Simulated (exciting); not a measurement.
# The O K absorption edge of In₂O₃ from the Bethe–Salpeter equation

In₂O₃ (space group R3̄c, No. 167), with a = 5.487 Å and c = 14.510 Å. The absorbing O atom has four In at 2.12 to 2.26 Å as nearest neighbours. The all-electron program exciting solved the Bethe–Salpeter equation for the O K edge on LDA bands, with 42 empty bands on 3 × 3 × 3 k-points and a Lorentzian half width of 0.45 eV. The curves differ in how much of the interaction between the excited electron and the core hole they keep.

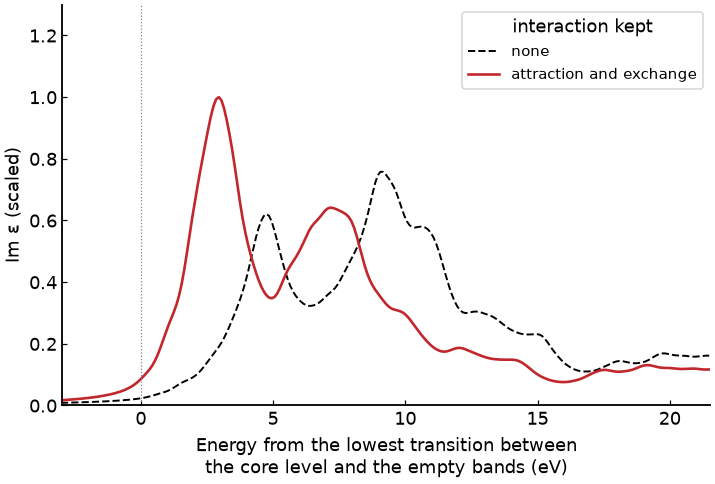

In the range drawn the curve without any interaction is highest at 9.1 eV, the one with the full interaction at 2.9 eV. Of the absorption drawn, the part below 3 eV rises from 4 to 22 %: the attraction between the electron and the hole moves weight down. The first bright line lies 0.2 eV above the plot's zero but 0.5 eV below the lowest transition that this mesh of k-points holds: the core hole attracts the electron, but whether it binds it this run doesn't tell. On 27 k-points such energies aren't converged. Leaving out the exchange part of the interaction changes the curve by at most 7 % of its height. Small wiggles at higher energy come partly from the coarse mesh. Absolute edge energies aren't given, since Kohn–Sham levels miss them by far.

Unless a measurement is named, the values are calculated.

Measured cost of this study's runs, whether or not they are used above (exciting, LDA, LAPW, In2O3, 10 atoms, k-mesh 3×3×3), on shared hosts:

| run | empty bands | hardware | runs | wall time |
| --- | --- | --- | --- | --- |
| SCF | – | 2 MPI ranks of Arm Neoverse V1 | 2 | 2.6 to 2.8 min each |
| core-level BSE | 42 | 2 MPI ranks of Arm Neoverse V1 | 1 | 38 min |
| independent-particle core spectrum, from stored matrix elements | 42 | 2 threads of Arm Neoverse V1 | 1 | 3 s |
| core-level BSE without exchange, from stored matrix elements | 42 | 2 threads of Arm Neoverse V1 | 1 | 15 s |

Each time is that of one step. Some steps read the files of earlier runs, which need not all be listed here.
